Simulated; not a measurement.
# GdBr: parallel and opposed starts, part 2 of 2

Aim: find out whether GdBr carries moments, and which collinear order costs least.

Plane-wave spin-polarised DFT; first run at PBEsol with U = 6 eV on Gd f; each input names its own settings.

So far, largest site moment (μB): step 2 (order 1, typed as ferro ++) 7.34; step 3 (antiferromagnetic, start moments [7.0, -7.0, 0.0, 0.0] μB …) 7.28.

### 4. Start 3: antiferro q=(0,1/2,0) +−−+

Level of this step: PBEsol with U = 6 eV on Gd f; plane-wave spin-polarised DFT, collinear, default PAW files, self-consistent single point.

Wavevectors q are in fractions of the reciprocal vectors of the first cell as typed.

The cell is doubled to 8 atoms to hold this order.

input.yaml

```yaml
crystal:
  lattice:
    - [3.8642057013, 0.0, 0.0]
    - [-3.8642057012, 6.6930006054, 0.0]
    - [0.0, 0.0, 10.07333812]
  atoms:
    - { symbol: Gd, position: [0.66666667, 0.166666665, 0.85941043], spin: 7.0 }
    - { symbol: Gd, position: [0.66666667, 0.666666665, 0.85941043], spin: -7.0 }
    - { symbol: Gd, position: [0.33333333, 0.333333335, 0.14058957], spin: -7.0 }
    - { symbol: Gd, position: [0.33333333, 0.833333335, 0.14058957], spin: 7.0 }
    - { symbol: Br, position: [0.66666667, 0.166666665, 0.33186512] }
    - { symbol: Br, position: [0.66666667, 0.666666665, 0.33186512] }
    - { symbol: Br, position: [0.33333333, 0.333333335, 0.66813488] }
    - { symbol: Br, position: [0.33333333, 0.833333335, 0.66813488] }
magnetization:
  spin_polarized: true
kpoints:
  mp_grid: { grid: [8, 4, 4] }
hamiltonian:
  xc: pbesol
  hubbard:
    sites: [{ species: Gd, l: f, u_eff: 6.0 }]
    projectors: ortho-atomic
scf:
  occupations: { method: fermi_dirac, width: 0.05 }
  lower_state_search: "off"
checkpoint:
  write: ground.run
  compress: false
  write_wavefunctions: false
  write_every: 100000
```

On the command line:

```
dft run input.yaml --threads 4 --pin off --max-ram 8192MiB --backend cpu --events-out ev --progress --plain --runs-dir out
```

Numbers of over 12 decimals in the logs are rounded to 6 here.

What it wrote:

```text
[...]
Crystal: 8 atoms, lattice volume = 260.528 Å³
Basis set: ecut = 420 eV, 5087 PW (Γ)
Bands: 77, of which v1, the nominal top of the filled ones, is band 50 counted from 1 (49 counted from 0)
Symmetry: 4 space group operations
[...]
k-points: 46 of 128
[...]
Starting moments: Σ|m| = 28 μB on 4 of 8 sites
[...]
Per-site moments (μB) at R_I (Å): [(7.148925, 1.215991), (-7.148925, 1.215991), (-7.148925, 1.215991), (7.148925, 1.215991), (0.014100, 1.215991), (-0.014100, 1.215991), (-0.014100, 1.215991), (0.014100, 1.215991)]
Free energy (F): -47866.224845 eV
[...]
Internal energy: -47866.129200 eV  (E = F + TS)
E sigma→0 (E₀):  -47866.177023 eV
Entropy (-TS):   -0.095645 eV (-11.956 meV/atom)
Fermi energy:    8.186800 eV
[...]
Occupation matrices written to <dir>
[key lines of the parts left out:]
SCF converged after 21 iterations
Magnetization: 0.0000 μB (50.0000 up, 50.0000 down)
```

It took 41 s on 4 threads of Arm Neoverse V1, shared host; peak memory 1.8 GiB.

Site moment by atom:

```tsv
atom	site moment (μB)
Gd1	7.15
Gd2	-7.15
Gd3	-7.15
Gd4	7.15
Br5	0.01
Br6	-0.01
Br7	-0.01
Br8	0.01
```

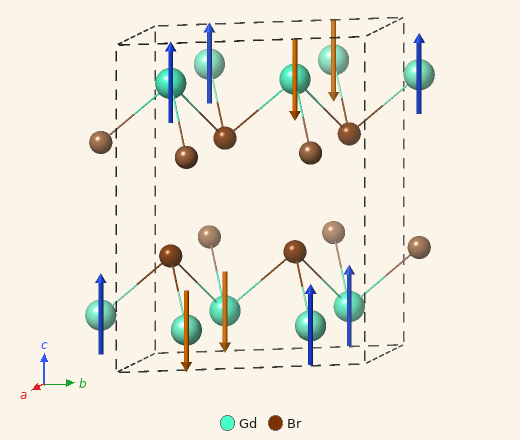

Site moment as arrows, the longest 7.15 μB. Up and down stand for the sign. Arrows give size and sign along the axis of quantisation, drawn up and down the page. The two directions have two colours. Some periodic images of atoms are drawn too.

The run ends antiferromagnetic, with moments up to 7.15 μB, 72.9 meV an atom above the first run in free energy.

### 5. Order 4, typed as antiferro q=(0,1/2,0) +−+−

The density is converged from the given moments; the state reached depends on that start.

This order needs a doubled cell of 8 atoms.

Changes to input.yaml since step 4:

```diff
@@ -8,4 +8,4 @@
     - { symbol: Gd, position: [0.66666667, 0.666666665, 0.85941043], spin: -7.0 }
-    - { symbol: Gd, position: [0.33333333, 0.333333335, 0.14058957], spin: -7.0 }
-    - { symbol: Gd, position: [0.33333333, 0.833333335, 0.14058957], spin: 7.0 }
+    - { symbol: Gd, position: [0.33333333, 0.333333335, 0.14058957], spin: 7.0 }
+    - { symbol: Gd, position: [0.33333333, 0.833333335, 0.14058957], spin: -7.0 }
     - { symbol: Br, position: [0.66666667, 0.166666665, 0.33186512] }
```

What it wrote:

```text
[...]
Crystal: 8 atoms, lattice volume = 260.528 Å³
Basis set: ecut = 420 eV, 5087 PW (Γ)
Bands: 77, of which v1, the nominal top of the filled ones, is band 50 counted from 1 (49 counted from 0)
Symmetry: 4 space group operations
[...]
k-points: 46 of 128
[...]
Starting moments: Σ|m| = 28 μB on 4 of 8 sites
[...]
Per-site moments (μB) at R_I (Å): [(7.255518, 1.215991), (-7.255518, 1.215991), (7.255518, 1.215991), (-7.255518, 1.215991), (0.0041427, 1.215991), (-0.0041427, 1.215991), (0.0041427, 1.215991), (-0.0041427, 1.215991)]
Free energy (F): -47866.505506 eV
[...]
Internal energy: -47866.452755 eV  (E = F + TS)
E sigma→0 (E₀):  -47866.479131 eV
Entropy (-TS):   -0.052751 eV (-6.594 meV/atom)
Fermi energy:    8.341651 eV
[...]
Occupation matrices written to <dir>
[key lines of the parts left out:]
SCF converged after 18 iterations
Magnetization: 0.0000 μB (50.0000 up, 50.0000 down)
```

It took 36 s on 4 threads; peak memory 1.8 GiB; 2.3 min of CPU time.

The run ends antiferromagnetic, with moments up to 7.26 μB, 37.9 meV an atom above the first run in free energy.

### 6. The states side by side

Lowest of the starts tried; no proof of the ground state. Ranking, by row:

```tsv
typed order	final state	order kept	energy over the lowest (meV an atom)	energy (meV a magnetic atom)	largest moment (μB)	net moment (μB a cell)	atoms
ferro ++	ferromagnetic	yes	0	0	7.344	15.9	4
antiferro q=(0,1/2,0) +-+-	antiferromagnetic	yes	37.85	75.71	7.256	0	8
antiferro +-	antiferromagnetic	yes	38.9	77.8	7.277	0	4
antiferro q=(0,1/2,0) +--+	antiferromagnetic	yes	72.94	145.9	7.149	0	8
```

### 7. Check by the couplings

Couplings from a run on the lowest state (constrained moments), the nearest shells, then any above a tenth of the largest J:

```tsv
pair	distance (Å)	mean J (meV)	range within the shell (meV)
Gd–Gd	3.61	5.18	0
Gd–Gd	3.86	7.41	0
Gd–Gd	5.29	-3.35	0
Gd–Gd	6.55	-0.172	0
Gd–Gd	6.69	-0.320	0
Gd–Gd	7.58	7.0e-4	0
Gd–Gd	7.73	-1.09	0
Gd–Gd	8.51	-3.9e-4	0
```

With E = −Σ J e·e over ordered pairs, summed pair by pair out to 11.51 Å, the orders cost (meV a magnetic atom):

```tsv
typed order	self-consistent	from the couplings
ferro ++	0.0	0.0
antiferro q=(0,1/2,0) +-+-	75.7	48.4
antiferro +-	77.8	15.6
antiferro q=(0,1/2,0) +--+	145.9	79.4
```

### 8. What came out

```yaml
lowest_state_found: ferromagnetic (typed ferro ++)
largest_site_moment_in_that_state: 7.34 μB
net_moment_a_cell_in_that_state: 15.9 μB
next_state: antiferromagnetic, 75.7 meV a magnetic atom higher
```

**Reading.** Of the runs that finished, the ferromagnetic state from the start «ferro ++» lies lowest, with moments up to 7.34 μB, 76 meV a magnetic atom below the next, an antiferromagnetic state. The moments on Gd change by no more than 3 % between the orders, so they keep their size. The couplings rank the orders otherwise than the self-consistent runs; why was not tested.

What this leaves open: Only free energies at a smearing of 0.05 eV are compared; with states at the Fermi level the differences shift at zero width. Only 4 distinct end states were reached, which is no proof of the ground state: further patterns and wavevectors are not in the ranking. The cell is a computed entry of a database, at its computed volume; whether it is the phase that this substance takes at low temperature was not checked, so the results belong to this structure alone. The program's own search for lower states was off in the run that this rests on. The 4f shell is half filled, so it carries no orbital moment to first order.

[Logs and program files are shortened in this print: banners, set-up blocks, solver, clock and traceback lines can be left out without a mark of their own.]

[Logs are printed without paths, hosts, clocks, repeated set-up lines and the standing remarks that a program may print on its own settings, such as how far it seeks lower states.]

[Hosts, paths, dates, database ids (printed as entryN), source tags and the programs' standing remarks are cut or masked in the printed files.]

[Where a cell is said to come from a database of computed structures, the database is the Materials Project.]
